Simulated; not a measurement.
# CH2SSe: one molecule under many settings

Aim: run CH2SSe under a spread of inputs, and see what each costs and gives.

The runs use an electronic-structure code, Gaussian basis; the settings change from run to run.

## 1. The molecule

The geometry comes from an earlier relaxation with PBE0-D4 in a triple-zeta def2 set; it is a stationary point.

SMILES `SC=[Se]`, 5 atoms, charge 0, spin multiplicity 1.

Atoms are counted from 1 here; the program's logs count them from 0.

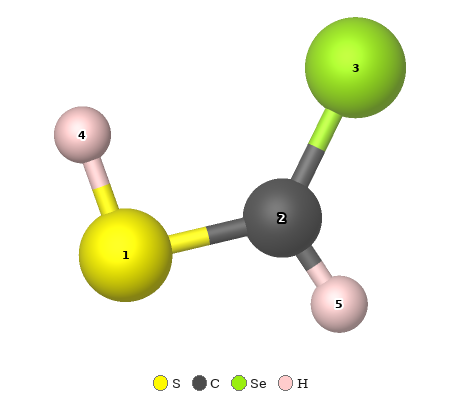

The geometry (sulfur yellow, carbon dark grey, selenium green, hydrogen pink); atoms are numbered from 1 in the order of the file.

## 2. B97/def2-TZVPD

Options: atoms shaken by 0.08 Å.

Contents of in.yaml:

```yaml
crystal:
  periodic: [false, false, false]
  atoms:
    - {symbol: S, position_ang: [-1.177965, 0.464125, -0.052672]}
    - {symbol: C, position_ang: [0.192326, -0.420083, 0.260322]}
    - {symbol: Se, position_ang: [1.874192, -0.316399, -0.486793]}
    - {symbol: H, position_ang: [-0.814356, 1.095127, -1.265238]}
    - {symbol: H, position_ang: [0.022559, -0.965499, 1.186198]}
basis:
  gaussian: {orbitals: def2-TZVPD}
hamiltonian: {xc: {name: B97}}
output: {forces: true}
```

Run with:

```console
$ dft run in.yaml --threads 2 --pin off --events-out ev --progress --plain --max-ram 4352MiB
```

The log of the run:

```text
Functional definition: B97
  name "B97"
  cite "Becke, J. Chem. Phys. 107, 8554 (1997) doi:10.1063/1.475007"
  parameter cx = 0.1943
  parameter cx0 = 0.8094
  parameter cx1 = 0.5073
  parameter cx2 = 0.7481
  parameter css0 = 0.1737
  parameter css1 = 2.3487
  parameter css2 = -2.4868
  parameter cos0 = 0.9454
  parameter cos1 = 0.7471
  parameter cos2 = -4.5961
  exchange = spin_sum(e_x_unif_s*poly(b97_u_x, cx0, cx1, cx2)) + cx*exact_x
  correlation = spin_sum(e_c_pw_same_spin*poly(b97_u_same, css0, css1, css2))
      + integral(e_c_pw_opposite_spin*poly(b97_u_opposite, cos0, cos1, cos2))
1016 factors; their error is unknown
mean field evaluation 1: about -77245.8948 eV, gradient 3.8e1 eV
mean field evaluation 2: about -77236.2814 eV, gradient 6.7e1 eV
mean field evaluation 4: about -77249.1518 eV, gradient 7.8e0 eV
mean field evaluation 8: about -77249.5844 eV, gradient 3.1e-1 eV
mean field evaluation 16: about -77249.5845 eV, gradient 1.5e-5 eV
mean field -77249.58450833 eV, -2838.8698690322 hartree, gradient 1.5e-5 eV, S^2 0.000000; 0 other end points of the search recorded, 0 dependent functions left out
the calculation of the forces begins
reference -77249.58454490 eV, -2838.8698703759 hartree; 29, 29 occupied and 129, 129 virtual orbitals, 1016 factors
Total energy: -77249.58454490 eV, -2838.8698703759 hartree
Atom 0 at    -1.177965     0.464125    -0.052672 Å, force    -1.019988     1.108749    -1.601644 eV/Å
Atom 1 at     0.192326    -0.420083     0.260322 Å, force     2.513438     0.179306    -0.125811 eV/Å
Atom 2 at     1.874192    -0.316399    -0.486793 Å, force    -1.532463    -0.332815     0.543994 eV/Å
Atom 3 at    -0.814356     1.095127    -1.265238 Å, force    -0.170323    -0.578154     1.183988 eV/Å
Atom 4 at     0.022559    -0.965499     1.186198 Å, force     0.209336    -0.377087    -0.000527 eV/Å
Dipole moment:    -0.464034     0.132435     0.068121 e Å
```

Run time: 7 s. Hardware: 2 threads of Arm Neoverse V1, shared host; peak memory 0.39 GiB.

Largest force 2.523 eV/Å, dipole 2.34 D.

## 3. PBEsol/def2-SVPD

Options: high accuracy.

Contents of in.yaml:

```yaml
crystal:
  periodic: [false, false, false]
  atoms:
    - {symbol: S, position_ang: [-1.251146, 0.418959, -0.075616]}
    - {symbol: C, position_ang: [0.208241, -0.358719, 0.348502]}
    - {symbol: Se, position_ang: [1.796602, -0.238041, -0.403670]}
    - {symbol: H, position_ang: [-0.760894, 1.107316, -1.124926]}
    - {symbol: H, position_ang: [0.057098, -1.003015, 1.214311]}
basis:
  gaussian: {orbitals: def2-SVPD}
hamiltonian: {xc: {name: PBEsol}}
accuracy: high
output: {forces: true}
```

Launched as before.

The log of the run, cut to the lines that bear on the results:

```text
Functional definition: PBEsol
  name "PBEsol"
  cite "Perdew et al., Phys. Rev. Lett. 100, 136406 (2008) doi:10.1103/PhysRevLett.100.136406"
  cite "Perdew, Burke & Ernzerhof, Phys. Rev. Lett. 77, 3865 (1996) doi:10.1103/PhysRevLett.77.3865"
  parent pbesol
[...]
1953 factors; integrals over basis functions are off by at most 4.8e-9 eV
[...]
mean field -77160.62931260 eV, -2835.6008258849 hartree, gradient 1.3e-8 eV, S^2 0.000000; 0 other end points of the search recorded, 0 dependent functions left out
[...]
reference -77160.62931670 eV, -2835.6008260357 hartree; 29, 29 occupied and 75, 75 virtual orbitals, 1953 factors
Total energy: -77160.62931670 eV, -2835.6008260357 hartree
Atom 0 at    -1.251146     0.418959    -0.075616 Å, force    -0.663620    -0.096117     0.371631 eV/Å
Atom 1 at     0.208241    -0.358719     0.348502 Å, force     0.122971     0.146417    -0.230267 eV/Å
Atom 2 at     1.796602    -0.238041    -0.403670 Å, force     0.416670     0.038785    -0.206247 eV/Å
Atom 3 at    -0.760894     1.107316    -1.124926 Å, force     0.238162     0.315919    -0.486588 eV/Å
Atom 4 at     0.057098    -1.003015     1.214311 Å, force    -0.114183    -0.405003     0.551472 eV/Å
Dipole moment:    -0.356029     0.077432     0.037469 e Å
```

Run time: 4.9 s. Hardware: 2 threads of Arm Neoverse V1, shared host.

Largest force 0.767 eV/Å, dipole 1.76 D.

## 4. SVWN5/aug-cc-pVTZ

Options: finite nuclei, the search for lower states set to light.

in.yaml: that of step 3 with these lines changed.

```diff
@@ -9,5 +9,4 @@
 basis:
-  gaussian: {orbitals: def2-SVPD}
-hamiltonian: {xc: {name: PBEsol}}
-accuracy: high
-output: {forces: true}
+  gaussian: {orbitals: aug-cc-pVTZ, nuclear_model: gaussian}
+hamiltonian: {xc: {name: SVWN5}}
+scf: {lower_state_search: light}
```

Launched as before.

The log of the run:

```text
Functional definition: SVWN5
  name "SVWN5"
  cite "Dirac, Proc. Camb. Phil. Soc. 26, 376 (1930) doi:10.1017/S0305004100016108"
  cite "Slater, Phys. Rev. 81, 385 (1951) doi:10.1103/PhysRev.81.385"
  cite "Vosko, Wilk & Nusair, Can. J. Phys. 58, 1200 (1980) doi:10.1139/p80-159"
  exchange = slater_x
  correlation = vwn5_c
1097 factors; their error is unknown
mean field evaluation 1: about -77106.9704 eV, gradient 6.3e1 eV
mean field evaluation 2: about -77071.3379 eV, gradient 1.2e2 eV
mean field evaluation 4: about -77115.6000 eV, gradient 1.2e1 eV
mean field evaluation 8: about -77116.0886 eV, gradient 1.0e-1 eV
mean field evaluation 16: about -77116.0622 eV, gradient 1.6e-4 eV
mean field -77116.06223632 eV, -2833.9630160405 hartree, gradient 4.1e-5 eV, S^2 0.000000; 0 other end points of the search recorded, 0 dependent functions left out
reference -77116.06229020 eV, -2833.9630180203 hartree; 29, 29 occupied and 172, 172 virtual orbitals, 1097 factors
Total energy: -77116.06229020 eV, -2833.9630180203 hartree
```

Wall time 2 s (2 threads of Arm Neoverse V1, shared host).

## 5. r2SCAN/cc-pVTZ-DK

This run has charge -1, multiplicity 2, restricted open-shell orbitals.

in.yaml: that of step 4 with these lines changed.

```diff
@@ -9,4 +9,6 @@
 basis:
-  gaussian: {orbitals: aug-cc-pVTZ, nuclear_model: gaussian}
-hamiltonian: {xc: {name: SVWN5}}
-scf: {lower_state_search: light}
+  gaussian: {orbitals: cc-pVTZ-DK}
+total_charge: -1
+magnetization: {spin_polarized: false, initial_magnetization: 1}
+hamiltonian: {xc: {name: r2SCAN}}
+output: {forces: true}
```

Same command.

The log of the run, cut to the lines that bear on the results:

```text
Functional definition: r2SCAN
  name "r2SCAN"
  cite "Furness, Kaplan, Ning, Perdew & Sun, J. Phys. Chem. Lett. 11, 8208 (2020) doi:10.1021/acs.jpclett.0c02405"
  cite "Furness, Kaplan, Ning, Perdew & Sun, J. Phys. Chem. Lett. 11, 9248 (2020) doi:10.1021/acs.jpclett.0c03077"
  parent r2scan
[...]
931 factors; their error is unknown
[...]
mean field -78054.52735829 eV, -2868.4509731581 hartree, gradient 1.6e-5 eV, S^2 0.750000; 1 other end points of the search recorded, 0 dependent functions left out
[...]
reference -78054.52736803 eV, -2868.4509735161 hartree; 30, 29 occupied and 105, 106 virtual orbitals, 931 factors
Total energy: -78054.52736803 eV, -2868.4509735161 hartree
Relativity: scalar
Atom 0 at    -1.251146     0.418959    -0.075616 Å, force    -1.264080     0.745808    -0.457999 eV/Å
Atom 1 at     0.208241    -0.358719     0.348502 Å, force    -0.898831    -1.161873     1.798189 eV/Å
Atom 2 at     1.796602    -0.238041    -0.403670 Å, force     2.277737     0.291099    -1.226791 eV/Å
Atom 3 at    -0.760894     1.107316    -1.124926 Å, force    -0.030771     0.066246    -0.071494 eV/Å
Atom 4 at     0.057098    -1.003015     1.214311 Å, force    -0.084055     0.058720    -0.041905 eV/Å
Dipole moment:    -0.235444     0.062622     0.010454 e Å
```

Wall time 9 s (2 threads of Arm Neoverse V1, shared host).

Largest force 2.603 eV/Å.

## 6. PBE0-DH/def2-mTZVPP

Set apart from the defaults: charge +1, multiplicity 2, atoms shaken by 0.03 Å, the search for lower states set to full.

Contents of in.yaml:

```yaml
crystal:
  periodic: [false, false, false]
  atoms:
    - {symbol: S, position_ang: [-1.272854, 0.421220, -0.072033]}
    - {symbol: C, position_ang: [0.186819, -0.426506, 0.379153]}
    - {symbol: Se, position_ang: [1.756496, -0.219823, -0.418823]}
    - {symbol: H, position_ang: [-0.762578, 1.166545, -1.127436]}
    - {symbol: H, position_ang: [0.076533, -1.008551, 1.179402]}
basis:
  gaussian: {orbitals: def2-mTZVPP}
total_charge: 1
magnetization: {spin_polarized: true, initial_magnetization: 1}
hamiltonian: {xc: {name: PBE0-DH}}
scf: {lower_state_search: full}
output: {forces: true}
```

The command is unchanged.

The log of the run, cut to the lines that bear on the results:

```text
Functional definition: PBE0-DH
  name "PBE0-DH"
  cite "Brémond & Adamo, J. Chem. Phys. 135, 024106 (2011) doi:10.1063/1.3604569"
  cite "Perdew, Burke & Ernzerhof, Phys. Rev. Lett. 77, 3865 (1996) doi:10.1103/PhysRevLett.77.3865"
[...]
838 factors; integrals over basis functions are off by at most 9.5e-4 eV
[...]
mean field -77227.18611273 eV, -2838.0467431761 hartree, gradient 2.0e-6 eV, S^2 0.772546; 8 other end points of the search recorded, 0 dependent functions left out
15 core orbitals not correlated: weight in the atoms' cores, before any rotation towards them, 1.000 or more for the frozen orbitals, at most 0.000 for the correlated occupied ones
reference -77227.18612814 eV, -2838.0467437423 hartree; 14, 13 occupied and 63, 64 virtual orbitals, 838 factors
second order -16.53612104 eV of doubles, -0.00000000 eV of singles
[...]
Total energy: -77229.25314327 eV, -2838.1227051473 hartree
Atom 0 at    -1.272854     0.421220    -0.072033 Å, force     1.586431    -0.383531    -0.184079 eV/Å
Atom 1 at     0.186819    -0.426506     0.379153 Å, force    -1.061104     3.800874    -4.010340 eV/Å
Atom 2 at     1.756496    -0.219823    -0.418823 Å, force     0.179866    -0.201114     0.087674 eV/Å
Atom 3 at    -0.762578     1.166545    -1.127436 Å, force    -0.325218    -0.579489     0.746987 eV/Å
Atom 4 at     0.076533    -1.008551     1.179402 Å, force    -0.379974    -2.636740     3.359757 eV/Å
Dipole moment:    -0.252180     0.055775     0.040839 e Å
```

Wall time 16 s (2 threads of Arm Neoverse V1, shared host).

Largest force 5.626 eV/Å, ⟨S²⟩ 0.773.

## 7. B97M-V/pcseg-2

Options: multiplicity 3, density fitting with cc-pVTZ-jkfit, high accuracy.

Contents of in.yaml:

```yaml
crystal:
  periodic: [false, false, false]
  atoms:
    - {symbol: S, position_ang: [-1.251146, 0.418959, -0.075616]}
    - {symbol: C, position_ang: [0.208241, -0.358719, 0.348502]}
    - {symbol: Se, position_ang: [1.796602, -0.238041, -0.403670]}
    - {symbol: H, position_ang: [-0.760894, 1.107316, -1.124926]}
    - {symbol: H, position_ang: [0.057098, -1.003015, 1.214311]}
basis:
  gaussian: {orbitals: pcseg-2, fitting: {mean_field: cc-pVTZ-jkfit}}
magnetization: {spin_polarized: true, initial_magnetization: 2}
hamiltonian: {xc: {name: B97M-V}}
accuracy: high
output: {forces: true}
```

Launched as before.

The log of the run, cut to the lines that bear on the results:

```text
Functional definition: B97M-V
  name "B97M-V"
  cite "Mardirossian & Head-Gordon, J. Chem. Phys. 142, 074111 (2015) doi:10.1063/1.4907719"
  cite "Becke, J. Chem. Phys. 107, 8554 (1997) doi:10.1063/1.475007"
  cite "Vydrov & Van Voorhis, J. Chem. Phys. 133, 244103 (2010) doi:10.1063/1.3521275"
  # Of w^i u^j: cxij and so on, Table III.
[...]
  gx(w, u) = cx00 + cx01*u + cx02*u^2 + (cx10 + cx11*u)*w
  gss(w, u) = css00 + css02*u^2 + css10*w + (css32*w^3 + css42*w^4)*u^2
  gos(w, u) = cos00 + cos01*u + cos03*u^3 + cos10*w + cos32*w^3*u^2
[...]
      + integral(e_c_pw_mod_opposite_spin*gos(b97_w_opposite, b97_u_opposite)) + vv10(b, c)
467 factors; integrals over basis functions are off by at most 9.0e-1 eV
[...]
mean field -77238.73474903 eV, -2838.4711477320 hartree, gradient 1.6e-8 eV, S^2 2.008349; 3 other end points of the search recorded, 0 dependent functions left out
[...]
reference -77238.73475374 eV, -2838.4711479052 hartree; 30, 28 occupied and 105, 107 virtual orbitals, 467 factors
Total energy: -77238.73475374 eV, -2838.4711479052 hartree
Atom 0 at    -1.251146     0.418959    -0.075616 Å, force    -0.248199     0.566417    -0.617039 eV/Å
Atom 1 at     0.208241    -0.358719     0.348502 Å, force    -1.636412    -0.923994     1.778587 eV/Å
Atom 2 at     1.796602    -0.238041    -0.403670 Å, force     1.777244     0.193812    -0.915405 eV/Å
Atom 3 at    -0.760894     1.107316    -1.124926 Å, force    -0.237526     0.006659     0.081477 eV/Å
Atom 4 at     0.057098    -1.003015     1.214311 Å, force     0.344892     0.157106    -0.327619 eV/Å
Dipole moment:     0.040932     0.012816    -0.031560 e Å
```

Wall time 66 s (2 threads of Arm Neoverse V1, shared host); peak memory 0.67 GiB.

Largest force 2.587 eV/Å, dipole 0.26 D, ⟨S²⟩ 2.008.

## 8. B97M-V/pcseg-2

Set apart from the defaults: a grid of angular degree 11, a point charge of -1.00 e beside it.

in.yaml: that of step 7 with these lines changed.

```diff
@@ -9,6 +9,3 @@
 basis:
-  gaussian: {orbitals: pcseg-2, fitting: {mean_field: cc-pVTZ-jkfit}}
-magnetization: {spin_polarized: true, initial_magnetization: 2}
+  gaussian: {orbitals: pcseg-2, final_grid: {core_spheres: 5, valence_spheres: 4, degree: 11}, point_charges: [{charge: -1.00, position_ang: [6.171, 0.000, -0.804]}]}
 hamiltonian: {xc: {name: B97M-V}}
-accuracy: high
-output: {forces: true}
```

The command is unchanged.

The log of the run, cut to the lines that bear on the results:

```text
Functional definition: B97M-V
  name "B97M-V"
  cite "Mardirossian & Head-Gordon, J. Chem. Phys. 142, 074111 (2015) doi:10.1063/1.4907719"
  cite "Becke, J. Chem. Phys. 107, 8554 (1997) doi:10.1063/1.475007"
  cite "Vydrov & Van Voorhis, J. Chem. Phys. 133, 244103 (2010) doi:10.1063/1.3521275"
  # Of w^i u^j: cxij and so on, Table III.
[...]
  gx(w, u) = cx00 + cx01*u + cx02*u^2 + (cx10 + cx11*u)*w
  gss(w, u) = css00 + css02*u^2 + css10*w + (css32*w^3 + css42*w^4)*u^2
  gos(w, u) = cos00 + cos01*u + cos03*u^3 + cos10*w + cos32*w^3*u^2
[...]
      + integral(e_c_pw_mod_opposite_spin*gos(b97_w_opposite, b97_u_opposite)) + vv10(b, c)
884 factors; their error is unknown
[...]
mean field -77240.62942979 eV, -2838.5407759657 hartree, gradient 1.3e-5 eV, S^2 0.000000; 0 other end points of the search recorded, 0 dependent functions left out
reference -77240.62947897 eV, -2838.5407777729 hartree; 29, 29 occupied and 106, 106 virtual orbitals, 884 factors
Total energy: -77240.62947897 eV, -2838.5407777729 hartree
```

It took 5.5 s on 2 threads of Arm Neoverse V1, shared host.

## 9. PBE-QIDH/def2-TZVPP

This run has charge -1, multiplicity 2, atoms shaken by 0.08 Å, the search for lower states set to light.

Contents of in.yaml:

```yaml
crystal:
  periodic: [false, false, false]
  atoms:
    - {symbol: S, position_ang: [-1.196228, 0.385933, 0.018362]}
    - {symbol: C, position_ang: [0.284228, -0.374056, 0.420353]}
    - {symbol: Se, position_ang: [1.844346, -0.171807, -0.306986]}
    - {symbol: H, position_ang: [-0.787989, 1.157306, -1.120948]}
    - {symbol: H, position_ang: [0.102111, -1.042178, 1.228081]}
basis:
  gaussian: {orbitals: def2-TZVPP}
total_charge: -1
magnetization: {spin_polarized: true, initial_magnetization: 1}
hamiltonian: {xc: {name: PBE-QIDH}}
scf: {lower_state_search: light}
output: {forces: true}
```

Launched as before.

The log of the run, cut to the lines that bear on the results:

```text
Functional definition: PBE-QIDH
  name "PBE-QIDH"
  cite "Brémond, Sancho-García, Pérez-Jiménez & Adamo, J. Chem. Phys. 141, 031101 (2014) doi:10.1063/1.4890314"
  cite "Perdew, Burke & Ernzerhof, Phys. Rev. Lett. 77, 3865 (1996) doi:10.1103/PhysRevLett.77.3865"
[...]
914 factors; integrals over basis functions are off by at most 7.1e-4 eV
[...]
mean field -77224.78837828 eV, -2837.9586280603 hartree, gradient 8.0e-6 eV, S^2 0.765592; 0 other end points of the search recorded, 0 dependent functions left out
15 core orbitals not correlated: weight in the atoms' cores, before any rotation towards them, 1.000 or more for the frozen orbitals, at most 0.000 for the correlated occupied ones
reference -77224.78838757 eV, -2837.9586284016 hartree; 15, 14 occupied and 119, 120 virtual orbitals, 914 factors
second order -18.72395523 eV of doubles, -0.00000000 eV of singles
[...]
Total energy: -77231.02970598 eV, -2838.1879926226 hartree
Atom 0 at    -1.196228     0.385933     0.018362 Å, force    -0.486909     1.690887    -1.901314 eV/Å
Atom 1 at     0.284228    -0.374056     0.420353 Å, force    -1.905761    -0.426257     1.078143 eV/Å
Atom 2 at     1.844346    -0.171807    -0.306986 Å, force     2.892527     0.443311    -1.405789 eV/Å
Atom 3 at    -0.787989     1.157306    -1.120948 Å, force    -0.435660    -1.226070     1.689885 eV/Å
Atom 4 at     0.102111    -1.042178     1.228081 Å, force    -0.064197    -0.481872     0.539075 eV/Å
Dipole moment:    -0.242483     0.049179     0.005007 e Å
```

Wall time 16 s (2 threads of Arm Neoverse V1, shared host); peak memory 0.81 GiB.

Largest force 3.246 eV/Å, ⟨S²⟩ 0.766.

## 10. PBE0-DH/def2-TZVPD

This run has density fitting with cc-pVTZ-jkfit.

Contents of in.yaml:

```yaml
crystal:
  periodic: [false, false, false]
  atoms:
    - {symbol: S, position_ang: [-1.251146, 0.418959, -0.075616]}
    - {symbol: C, position_ang: [0.208241, -0.358719, 0.348502]}
    - {symbol: Se, position_ang: [1.796602, -0.238041, -0.403670]}
    - {symbol: H, position_ang: [-0.760894, 1.107316, -1.124926]}
    - {symbol: H, position_ang: [0.057098, -1.003015, 1.214311]}
basis:
  gaussian: {orbitals: def2-TZVPD, fitting: {mean_field: cc-pVTZ-jkfit}}
hamiltonian: {xc: {name: PBE0-DH}}
```

The command is unchanged.

The log of the run, cut to the lines that bear on the results:

```text
Functional definition: PBE0-DH
  name "PBE0-DH"
  cite "Brémond & Adamo, J. Chem. Phys. 135, 024106 (2011) doi:10.1063/1.3604569"
  cite "Perdew, Burke & Ernzerhof, Phys. Rev. Lett. 77, 3865 (1996) doi:10.1103/PhysRevLett.77.3865"
[...]
467 factors; integrals over basis functions are off by at most 4.4e-1 eV
[...]
mean field -77236.27350193 eV, -2838.3806985696 hartree, gradient 2.7e-6 eV, S^2 0.000000; 0 other end points of the search recorded, 0 dependent functions left out
15 core orbitals not correlated: weight in the atoms' cores, before any rotation towards them, 1.000 or more for the frozen orbitals, at most 0.000 for the correlated occupied ones
reference -77236.27352919 eV, -2838.3806995712 hartree; 14, 14 occupied and 129, 129 virtual orbitals, 467 factors
second order -20.54540648 eV of doubles, -0.00000000 eV of singles
Total energy: -77238.84170500 eV, -2838.4750782914 hartree
```

Wall time 3.5 s (2 threads of Arm Neoverse V1, shared host).

## 11. The runs in one table

```csv
level,charge,multiplicity,geometry,functions,energy (eV),time
B97/def2-TZVPD,0,1,shaken,158,-77249.585,7 s
PBEsol/def2-SVPD,0,1,relaxed,104,-77160.629,4.9 s
SVWN5/aug-cc-pVTZ,0,1,relaxed,201,-77116.062,2 s
r2SCAN/cc-pVTZ-DK,-1,2,relaxed,135,-78054.527,9 s
PBE0-DH/def2-mTZVPP,1,2,shaken,92,-77229.253,16 s
B97M-V/pcseg-2,0,3,relaxed,135,-77238.735,66 s
B97M-V/pcseg-2,0,1,"relaxed, point charge",135,-77240.629,5.5 s
PBE-QIDH/def2-TZVPP,-1,2,shaken,149,-77231.030,16 s
PBE0-DH/def2-TZVPD,0,1,relaxed,158,-77238.842,3.5 s
```

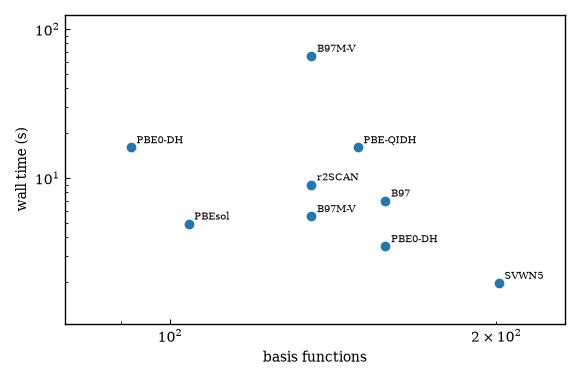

Wall time against the number of basis functions (shared host).

## 12. What came out

| quantity | value |
| --- | --- |
| runs | 9 |
| quickest | SVWN5/aug-cc-pVTZ, 2 s |
| slowest | B97M-V/pcseg-2, 66 s |
| spread of total energies, same state and geometry | 122.8 eV |

B97M-V/pcseg-2 took 34 times as long as SVWN5/aug-cc-pVTZ. The jobs differ in tasks and options as well as level. The totals spread over 123 eV; they can't be compared across methods or bases. At the PBE0-D4/def2-TZVP geometry and in the same state, runs without warnings or point charges leave forces up to 0.77 eV/Å (PBEsol/def2-SVPD), against 2.5 eV/Å where the atoms were moved.
